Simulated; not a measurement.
**Run report: CH4FSi2 (charge +1), single-point calculation**

- system: CH4FSi2, charge +1, SMILES FC(=[SiH2])[SiH2+]
- method: RKS wB97M-V/def2-TZVPP

The geometry is a minimum found at another level. The geometry comes from this level: PBE0-D4/def2-TZVP.

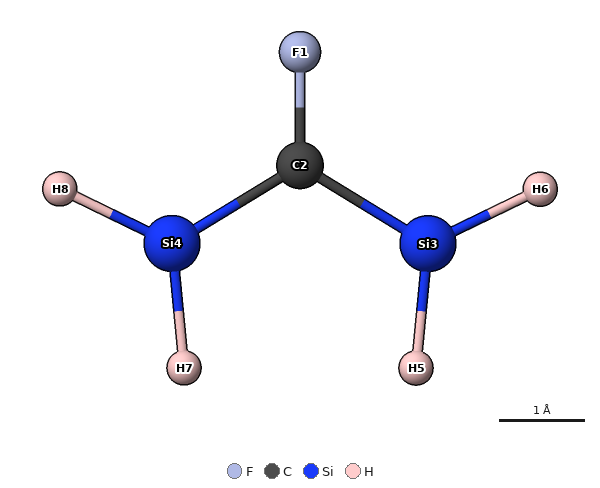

*The structure as given in the input (ball-and-stick view, seen at an oblique angle; atoms are numbered from 1 in the order of the input).*

Bond lengths as drawn: C–F 1.33 Å, C–Si 1.77 Å and H–Si 1.47 Å.

Input file:
```yaml
crystal:
  periodic: [false, false, false]
  atoms:
    - {symbol: F, position_ang: [0.543621, -0.314377, 1.964723]}
    - {symbol: C, position_ang: [0.192221, -0.111131, 0.694478]}
    - {symbol: Si, position_ang: [0.107211, 1.519220, 0.012829]}
    - {symbol: Si, position_ang: [-0.207936, -1.460971, -0.376838]}
    - {symbol: H, position_ang: [-0.293181, 1.602735, -1.399950]}
    - {symbol: H, position_ang: [0.414250, 2.728302, 0.794624]}
    - {symbol: H, position_ang: [-0.578837, -1.098248, -1.753100]}
    - {symbol: H, position_ang: [-0.177348, -2.865519, 0.063235]}
basis:
  gaussian: {orbitals: def2-TZVPP}
total_charge: 1
hamiltonian: {xc: {name: wB97M-V}}
```

Machine: 2 threads of Arm Neoverse V1, 23 GiB of memory available, shared host.

Command:
```bash
dft run in.yaml --threads 2 --pin off --events-out ev --progress --plain --max-ram 4352MiB
```

What the program printed:
```
Functional definition: wB97M-V
  name "wB97M-V"
  cite "Mardirossian & Head-Gordon, J. Chem. Phys. 144, 214110 (2016) doi:10.1063/1.4952647"
  cite "Becke, J. Chem. Phys. 107, 8554 (1997) doi:10.1063/1.475007"
  cite "Vydrov & Van Voorhis, J. Chem. Phys. 133, 244103 (2010) doi:10.1063/1.3521275"
  # Of w^i u^j: cxij and so on, Table III.
  parameter omega = 0.3/bohr
  parameter cx = 0.15
  parameter cx01 = 1.007
  parameter cx10 = 0.259
  parameter css00 = 0.443
  parameter css04 = -1.437
  parameter css10 = -4.535
  parameter css20 = -3.390
  parameter css43 = 4.278
  parameter cos00 = 1.000
  parameter cos10 = 1.358
  parameter cos20 = 2.924
  parameter cos21 = -8.812
  parameter cos60 = -1.390
  parameter cos61 = 9.142
  parameter b = 6.0
  parameter c = 0.01
  gx(w, u) = 1 - cx + cx01*u + cx10*w
  gss(w, u) = css00 + css04*u^4 + css10*w + css20*w^2 + css43*w^4*u^3
  gos(w, u) = cos00 + cos10*w + (cos20 + cos21*u)*w^2 + (cos60 + cos61*u)*w^6
  exchange = spin_sum(e_x_unif_sr(omega)*gx(b97_w, b97_u_x)) + cx*exact_x_sr(omega) + exact_x_lr(omega)
  correlation = spin_sum(e_c_pw_mod_same_spin*gss(b97_w, b97_u_same))
      + integral(e_c_pw_mod_opposite_spin*gos(b97_w_opposite, b97_u_opposite)) + vv10(b, c)
1154 factors; their error is unknown
254 factors; integrals over basis functions are off by at most 1.1e-5 eV
mean field evaluation 1: about -19554.0921 eV, gradient 6.9e1 eV
mean field evaluation 2: about -19549.5455 eV, gradient 8.7e1 eV
mean field evaluation 4: about -19563.7290 eV, gradient 6.2e0 eV
mean field evaluation 8: about -19563.8058 eV, gradient 3.8e-2 eV
mean field evaluation 16: about -19563.8162 eV, gradient 1.9e-5 eV
mean field -19563.81620247 eV, -718.9569846097 hartree, gradient 1.9e-5 eV, S^2 0.000000; 0 other end points of the search recorded, 0 dependent functions left out
reference -19563.81625478 eV, -718.9569865322 hartree; 23, 23 occupied and 179, 179 virtual orbitals, 1154 factors
Total energy: -19563.81625478 eV, -718.9569865322 hartree
```

Key numbers:

```json
{"quantity": "outcome", "value": "converged"}
{"quantity": "total energy", "value": "−19563.8163 eV"}
{"quantity": "SCF solution under orbital rotations", "value": "stable"}
{"quantity": "wall time", "value": "11 s (CPU time 20 s)"}
{"quantity": "peak memory", "value": "0.46 GiB"}
```
